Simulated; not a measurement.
# Single-point calculation, with input and output: Zn15Se16 (charge −2) (part 1 of 2)

- system: Zn15Se16 (defect cell, 31 atoms in the cell, total charge −2)
- method: DFT, PBEsol, plane waves, PAW, spin-polarised

The structure derives from a Materials Project entry.

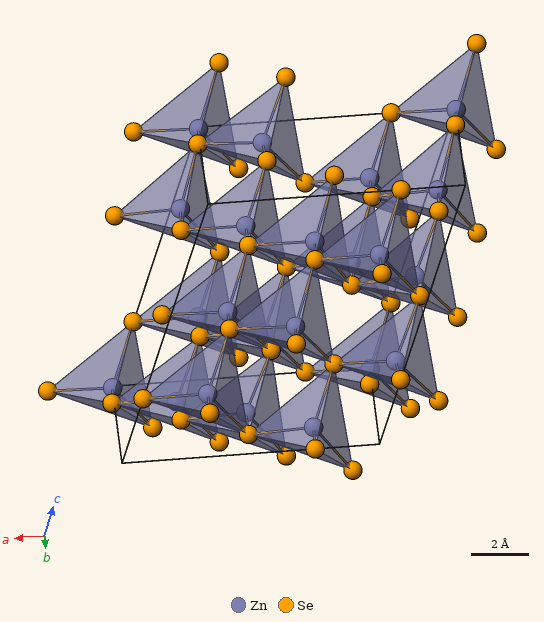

**Figure 1.** The input geometry (polyhedral view of the cell of the calculation, seen at an oblique angle; polyhedra are completed across the faces of the cell).

**The input**
```yaml
crystal:
  lattice:
    - [-5.6332473651, -5.6332473651, 5.6332473651]
    - [5.6332473651, -5.6332473651, -5.6332473651]
    - [5.6332473651, 5.6332473651, 5.6332473651]
  atoms:
    - { symbol: Zn, position: [0.0114572756, 0.49956499, 0.5023139357] }
    - { symbol: Zn, position: [0.503211297, 0.2609748822, 0.2490793229] }
    - { symbol: Zn, position: [0.2499896457, 0.2610278939, 0.5023099398] }
    - { symbol: Zn, position: [-0.0032191412, 0.2462855047, 0.7572801259] }
    - { symbol: Zn, position: [0.7500091171, 0.4995327623, 0.7490474628] }
    - { symbol: Zn, position: [0.5032452662, 0.4995294829, 0.010523325] }
    - { symbol: Zn, position: [1.0114686747, 0.7527954833, 0.2491075299] }
    - { symbol: Zn, position: [0.749984285, -0.0004762023, 0.249035038] }
    - { symbol: Zn, position: [0.4885715038, -0.0086575946, 0.4876523207] }
    - { symbol: Zn, position: [0.2500009759, -0.0004363358, 0.7490691462] }
    - { symbol: Zn, position: [-0.0032294651, 0.007743309, -0.0041421363] }
    - { symbol: Zn, position: [0.7582160244, 0.2463469799, -0.0041279364] }
    - { symbol: Zn, position: [0.741772097, 0.7381156244, 0.4876272905] }
    - { symbol: Zn, position: [0.4885551879, 0.7380969231, 0.7408417553] }
    - { symbol: Zn, position: [0.2500140621, 0.7527832518, 0.0105193166] }
    - { symbol: Se, position: [0.2500141734, 0.7340728029, 0.2490804107], spin: 0.5 }
    - { symbol: Se, position: [0.000279364, 0.7483188355, 0.4978389994] }
    - { symbol: Se, position: [0.4845142455, 0.4995428691, 0.249076678], spin: 0.5 }
    - { symbol: Se, position: [0.2499963223, 0.4995606796, 0.4835558004], spin: 0.5 }
    - { symbol: Se, position: [0.0012579432, 0.4995338369, 0.7506000339] }
    - { symbol: Se, position: [0.7484942445, 0.7492782996, 0.7475622603] }
    - { symbol: Se, position: [0.4987483425, 0.7482803311, -0.0006710904] }
    - { symbol: Se, position: [0.0012530671, 0.0010779257, 0.2490884786] }
    - { symbol: Se, position: [0.7515079274, 0.2507917047, 0.2490835458] }
    - { symbol: Se, position: [0.4987393696, 0.2498146009, 0.4978368834] }
    - { symbol: Se, position: [0.2500065199, 0.2508102719, 0.7505957285] }
    - { symbol: Se, position: [0.0154636956, 0.2650076522, 0.0145472914], spin: 0.5 }
    - { symbol: Se, position: [0.751536599, 0.4995695952, 0.0003261944] }
    - { symbol: Se, position: [0.7484833048, -0.0019653137, 0.4987938928] }
    - { symbol: Se, position: [0.499718413, -0.0019688423, 0.7475579851] }
    - { symbol: Se, position: [0.2499934741, 0.0010659364, 0.0003180538] }
  host:
    lattice:
      - [0.0, 2.8166236825, 2.8166236825]
      - [2.8166236825, 0.0, 2.8166236825]
      - [2.8166236825, 2.8166236825, 0.0]
    atoms:
      - { symbol: Zn, position: [0.0, 0.0, 0.0] }
      - { symbol: Se, position: [0.25, 0.25, 0.25] }
  symmetry: { detect: false }
total_charge: -2
basis:
  ecutwfc: 420
  xc_grid: 2
kpoints:
  mp_grid: { grid: [2, 2, 2], shift: [0.5, 0.5, 0.5] }
hamiltonian:
  xc: pbesol
scf:
  occupations: { method: cold, width: 0.1 }
output:
  forces: true
  eigenvalues: true
magnetization:
  spin_polarized: true
accuracy: low
```

Launch command:
```bash
dft run input.yaml --threads 4 --pin off --max-ram 8192MiB --backend cpu --events-out ev --progress --plain --runs-dir out
```

**Output**
```
Engine: dft, x86_64-unknown-linux-gnu
Pseudopotentials: kind: paw
Pseudopotential: Zn, paw, valence charge 12, recommended cutoff 420 eV (normal), Zn.paw
Pseudopotential: Se, paw, valence charge 16, recommended cutoff 420 eV (normal), Se.paw
Functional definition: PBEsol
  exchange = pbesol_x
  correlation = pbesol_c
Crystal: 31 atoms, lattice volume = 715.050 Å³
Basis set: ecut = 420 eV, 14027 PW (Γ), exchange–correlation on 144×144×144 points (8 copies of the dense FFT grid, shifted against one another)
Bands: 264, of which v1, the nominal top of the filled ones, is band 219 counted from 1 (218 counted from 0)
Symmetry: 1 space group operations
k-points: 4 of 8 (time reversal used)
Non-local potential: Zn, projectors of the file, l = 0: 2, l = 1: 2, l = 2: 3, l = 3: 1
Non-local potential: Se, projectors of the file, l = 0: 2, l = 1: 2, l = 2: 3, l = 3: 1
PAW form: soft (Blöchl's): semilocal exchange-correlation on the pseudo side does not see the compensation charge
PAW frozen core: Zn, regenerated for the run's functional, and the local potential with it (the file was generated under x = pbe(κ = 0.804, μ = 0.2195149727645171), c = pbe(β = 0.06672455060314922))
PAW frozen core: Se, regenerated for the run's functional, and the local potential with it (the file was generated under x = pbe(κ = 0.804, μ = 0.2195149727645171), c = pbe(β = 0.06672455060314922))
PAW one-centre angular grid: Zn, 590 points (default); XC on 64 Gauss nodes
PAW one-centre angular grid: Se, 590 points (default); XC on 64 Gauss nodes
Initial density: superposition of atomic densities (chi_scale 0.1, normalization cell, long waves kept (reshape's long-wave potential 0.16 eV rms))
Starting moments: Σ|m| = 2 μB on 4 of 31 sites
Initial wavefunctions: pseudopotential atomic-orbital guess
Functional: x = pbesol(κ = 0.804, μ = 0.12345679012345678), c = pbesol(β = 0.046)
iter 1 solved again at ethr=2.94e-3 eV; its pass at ethr=3.10e-3 eV (dr2=1.29e1 eV) is discarded
SCF iter   1: F=—  HF=-136011.283400 eV  |F-HF|=—  |Δ(HF+E_count)|=         —  Δρ=3.07e-2 (↑3.07e-2 ↓2.39e-2)  dr2=1.30e1  dr2_m=1.40e0  M=0.000 μB ∫|m|=0.218 μB  β_m=0.30  ethr=2.94e-3  ⟨swp⟩=1.8  Hψ=10726  notcnv=0
preconditioner: auto → Resta (q_TF=auto, 2.514 Å⁻¹)  ε∞=5.0  [insulator: Δε(μ)=2.577 eV  Ē_g=11.536 eV  σ=0.100 eV  W_gap=1.00  n_scr=200 (ndim 8)  ℏωp=23.2 eV  f_vac=0.051  D(μ)=-0.00/eV (n_scr^D=0)  ε∞_Penn≈5.0]
spin=Collinear: Resta preconditioning applied to the charge; magnetization (m = ρ↑ − ρ↓) channel mixes plain (no charge-response kernel on spin).
SCF iter   2: F=—  HF=-136008.366379 eV  |F-HF|=—  |Δ(HF+E_count)|=    2.92e0  S|Δr|=    0.00e0  Δρ=2.04e-2 (↑2.04e-2 ↓1.49e-2)  dr2=5.04e0  dr2_m=6.92e-1  M=0.000 μB ∫|m|=0.163 μB  β_m=0.30  ethr=2.94e-3  ⟨swp⟩=3.0  Hψ=3456  notcnv=0
SCF iter   3: F=—  HF=-136006.419631 eV  |F-HF|=—  |Δ(HF+E_count)|=    1.95e0  S|Δr|=    0.00e0  Δρ=1.01e-2 (↑1.01e-2 ↓7.19e-3)  dr2=4.52e-1  dr2_m=3.39e-1  M=0.000 μB ∫|m|=0.120 μB  β_m=0.30  ethr=1.15e-3  ⟨swp⟩=3.0  Hψ=3613  notcnv=0  defer=298
SCF iter   4: F=—  HF=-136006.180624 eV  |F-HF|=—  |Δ(HF+E_count)|=   2.39e-1  S|Δr|=    0.00e0  Δρ=5.52e-3 (↑5.52e-3 ↓4.95e-3)  dr2=5.75e-2  dr2_m=1.67e-1  M=0.000 μB ∫|m|=0.091 μB  β_m=0.30  ethr=1.03e-4  ⟨swp⟩=2.0  Hψ=3628  notcnv=0  defer=298
SCF iter   5: F=—  HF=-136006.193597 eV  |F-HF|=—  |Δ(HF+E_count)|=   1.30e-2  S|Δr|=    0.00e0  Δρ=3.75e-3 (↑3.51e-3 ↓3.75e-3)  dr2=1.68e-2  dr2_m=8.20e-2  M=0.000 μB ∫|m|=0.070 μB  β_m=0.30  ethr=1.31e-5  ⟨swp⟩=2.0  Hψ=3566  notcnv=0  defer=298
SCF iter   6: F=—  HF=-136006.193316 eV  |F-HF|=—  |Δ(HF+E_count)|=   2.81e-4  S|Δr|=    0.00e0  Δρ=2.60e-3 (↑2.44e-3 ↓2.60e-3)  dr2=3.68e-3  dr2_m=4.05e-2  M=0.000 μB ∫|m|=0.054 μB  β_m=0.30  ethr=3.84e-6  ⟨swp⟩=2.0  Hψ=2198  notcnv=0  defer=298
SCF iter   7: F=—  HF=-136006.194711 eV  |F-HF|=—  |Δ(HF+E_count)|=   1.39e-3  S|Δr|=    0.00e0  Δρ=1.76e-3 (↑1.75e-3 ↓1.76e-3)  dr2=7.13e-4  dr2_m=2.00e-2  M=0.000 μB ∫|m|=0.042 μB  β_m=0.30  ethr=8.39e-7  ⟨swp⟩=2.0  Hψ=3566  notcnv=0  defer=298
Mixer restart at iter 7: flushing history
spin-set hold released at iteration 7 (site moments contracting): the magnetisation degrees of freedom join the quasi-Newton model from the next iteration; the mixer history was flushed
SCF iter   8: F=—  HF=-136006.195734 eV  |F-HF|=—  |Δ(HF+E_count)|=   1.02e-3  S|Δr|=    0.00e0  Δρ=1.24e-3 (↑1.24e-3 ↓1.23e-3)  dr2=5.90e-4  dr2_m=9.85e-3  M=0.000 μB ∫|m|=0.032 μB  β_m=0.65  ethr=1.63e-7  ⟨swp⟩=2.0  Hψ=3566  notcnv=0  defer=298
SCF iter   9: F=—  HF=-136006.197313 eV  |F-HF|=—  |Δ(HF+E_count)|=   1.58e-3  S|Δr|=    0.00e0  Δρ=8.83e-5 (↑8.41e-5 ↓8.83e-5)  dr2=1.25e-4  dr2_m=7.29e-6  M=0.000 μB ∫|m|=0.006 μB  β_m=0.57  ethr=1.35e-7  ⟨swp⟩=2.1  Hψ=3125  notcnv=0  defer=298
SCF iter  10: F=—  HF=-136006.197226 eV  |F-HF|=—  |Δ(HF+E_count)|=   8.70e-5  S|Δr|=    0.00e0  Δρ=3.89e-5 (↑3.39e-5 ↓3.89e-5)  dr2=2.82e-5  dr2_m=2.89e-6  M=0.000 μB ∫|m|=0.004 μB  β_m=0.56  ethr=2.84e-8  ⟨swp⟩=2.0  Hψ=3566  notcnv=0  defer=298
SCF iter  11: F=—  HF=-136006.197293 eV  |F-HF|=—  |Δ(HF+E_count)|=   6.65e-5  S|Δr|=    0.00e0  Δρ=1.77e-5 (↑1.77e-5 ↓1.75e-5)  dr2=7.31e-6  dr2_m=9.77e-7  M=0.000 μB ∫|m|=0.002 μB  β_m=0.77  ethr=6.45e-9  ⟨swp⟩=2.0  Hψ=3040  notcnv=0  defer=298
SCF iter  12: F=—  HF=-136006.197301 eV  |F-HF|=—  |Δ(HF+E_count)|=   8.43e-6  S|Δr|=    0.00e0  Δρ=5.41e-6 (↑5.41e-6 ↓5.30e-6)  dr2=1.16e-6  dr2_m=3.78e-8  M=0.000 μB ∫|m|=0.000 μB  β_m=0.88  ethr=1.67e-9  ⟨swp⟩=2.0  Hψ=2926  notcnv=0  defer=298
SCF iter  13: F=—  HF=-136006.197303 eV  |F-HF|=—  |Δ(HF+E_count)|=   1.30e-6  S|Δr|=    0.00e0  Δρ=1.17e-6 (↑1.10e-6 ↓1.17e-6)  dr2=5.64e-8  dr2_m=4.79e-10  M=0.000 μB ∫|m|=0.000 μB  β_m=0.92  ethr=2.28e-11  ⟨swp⟩=9.2  Hψ=11704  notcnv=0
SCF iter  14: F=-136006.197303 eV  HF=-136006.197303 eV  |F-HF|=1.46e-8  |Δ(HF+E_count)|=   6.81e-8  S|Δr|=    0.00e0  Δρ=9.47e-7 (↑9.47e-7 ↓8.56e-7)  dr2=1.72e-8  dr2_m=3.63e-10  M=0.000 μB ∫|m|=0.000 μB  ethr=1.29e-11  ⟨swp⟩=4.0  Hψ=5990  notcnv=0
SCF 1 converged in 14 iterations: F = -136006.197303 eV  dr2 = 1.72e-8
  greatest PAW one-centre occupation: 1.000 electrons in one spin orbital (limit 2), on the Se atom at site 18 (counted from 0), in its partial waves of l = 2
```

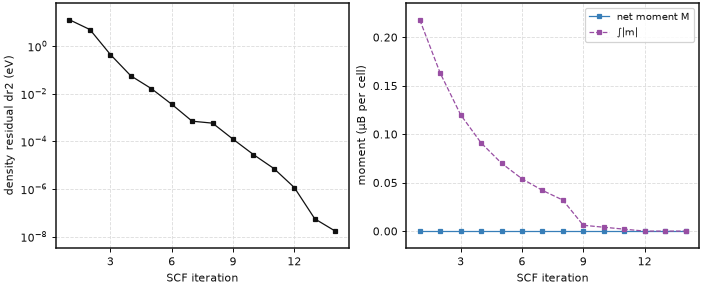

**Figure 2.** Convergence of the self-consistent field: density residual dr2 and magnetic moment against the SCF iteration. The residual falls at every step. The net moment stays at 0.0 μB per cell, and ∫|m| falls to zero.

```
WARN: the starting moments were not kept: the SCF closed with an absolute magnetisation of 4.8e-5 μB, where they sum to 2 μB in size (4 sites). That is at most 0.1 of that sum. Measured as dr2_m measures the in/out step, that magnetisation stands 4.4e-11 eV from none, at or under the dr2_threshold of 1.0e-7 eV: it is no larger than a step whose dr2_m would equal this threshold. The system may hold no moment; this SCF shows only that its start led to no more than that. To try another start: raise the starting moments (crystal.atoms[].spin, magnetization.per_species, magnetization.initial_magnetization, or on a non-collinear deck that types none of these the spinor_matrix: blocks that start its atoms; where the total moment is fixed, keep their sum and leave initial_magnetization as it is; typed ones take the place of any that the run laid by itself, positive ones on a crystal's lanthanoids without a Hubbard term where scf.initial_density.shell_occupations: [] is typed) or, if the notice of its spin-set hold's release reads "site moments contracting" or "site moments show no strong build", lengthen the hold (scf.mixing.spin_hold: { on: { confirm: 4 } }). Each may lead to a state that holds a moment. A second SCF, from the converged charge density, with the starting moments and any scf.initial_density.shell_occupations laid on it anew, would have followed, and was not run: the deck does not ask for one (magnetization.retry_lost_moments is false, the default). To let it run, set magnetization.retry_lost_moments: true and run the deck again, where that key's refused combinations let it; where memory then withholds it, that run's warning says so.
this state was not tested for a lower state beside it, because cold or Methfessel-Paxton smearing, or corrected tetrahedra, fill the levels in a way that the test cannot read (fill_not_monotonic; see scf.lower_state_search)
SCF converged after 14 iterations
Magnetization: 0.0000 μB (219.0000 up, 219.0000 down)
Absolute magnetization: 0.0000 μB (∫|ρ↑−ρ↓|, with the PAW one-centre terms)
Spin contamination: 0.0000 ħ² per cell (⟨S²⟩ above its minimum at these occupations)
Per-site moments (μB) at R_I (Å): [(2.3580558212712411e-7, 0.9878089005022175), (2.3567476063164068e-7, 0.9878246646211397), (2.3616898003614155e-7, 0.987764127627981), (2.356372257811327e-7, 0.9878169556271588), (2.6358525321087706e-8, 1.0091569937655185), (2.358545780150867e-7, 0.9878013776439104), (2.3565051975065441e-7, 0.9878050876361485), (2.637582615384966e-8, 1.0091468008239424), (2.3576134800483074e-7, 0.9878207460292626), (2.6959245552533437e-8, 1.0091605549212965), (2.3546608180250252e-7, 0.9878325342596738), (2.352952066722379e-7, 0.9878217261884211), (2.3578763012746676e-7, 0.9877947620244719), (2.3586840296960047e-7, 0.9878060771109048), (2.358861483425789e-7, 0.9878152617180375), (-3.417706028820877e-6, 0.9878050876361485), (6.607431551175944e-8, 1.0091612408673118), (-3.4187245652441675e-6, 0.9877947620244719), (-3.4202838733793547e-6, 0.987764127627981), (6.687132178769387e-8, 1.0091569937655185), (6.614829859555473e-8, 1.0092147003021101), (6.482801794597872e-8, 1.0091468008239424), (6.598993123005607e-8, 1.0091644438182652), (6.732296394311544e-8, 1.0092078305231067), (6.548804317904512e-8, 1.0091639414176998), (6.411203666207192e-8, 1.0091763160375298), (-3.416527927369205e-6, 0.9878169556271588), (6.602218564199073e-8, 1.0092621107169983), (6.544742442441091e-8, 1.0092547953821598), (6.777052804066772e-8, 1.0091605549212965), (6.38084421148463e-8, 1.0092353039408541)]
Free energy (F): -136006.197303 eV
Harris-Foulkes:  -136006.197303 eV  (|F-HF|=1.46e-8)
Internal energy: -136006.197303 eV  (E = F + TS)
E sigma→0 (E₀):  -136006.197303 eV
Fermi energy:    7.920182 eV
Step filling:    the computed levels leave a gap of 2.8350 eV = 28.3 smearing widths at the electron count; against every level under it full and every level over it empty, smearing changes F+E_penalty+E_count by +1.11e-90 meV and its σ→0 estimate by -1.50e-86 meV
--- Per-component energies (eV) ---
  E_band       = -6212.186750
  E_kinetic    = 3891.180561
  E_local      = -68738.838889  (includes V_loc(G=0)·N_el)
  E_nonlocal   = -252.168521
  E_hartree    = 31860.076985
  E_xc         = -3706.580802
  E_vxc        = -2380.661265  (∫ρ·V_xc dr)
  E_paw        = -56747.161824  (= ΣΔE_a)
  E_vpaw       = -2451.816410  (= ΣTr[D̂ρ^β])
  E_aug_tail   = -0.014527  (compensation charges beyond the density's cutoff)
  E_ewald      = -42340.785817
  E_core_change = 28.095531  (= ΣΔE_core)
  E_smearing   = 0.000000  (= −TS)
  E_closure    = 0.000000  (closes the sum)
  E_deformation_potential = -24.745869  (in the stress; not in F)
  Σ components = -136006.197303   (vs F -136006.197303, Δ=0.00e0)
```

The run behind this (31 atoms in its input) took 31 s of wall time on 4 threads of AMD EPYC 9R45 (Zen 5), with a peak memory of 3.9 GiB. The machine was shared, and the program was a development build.
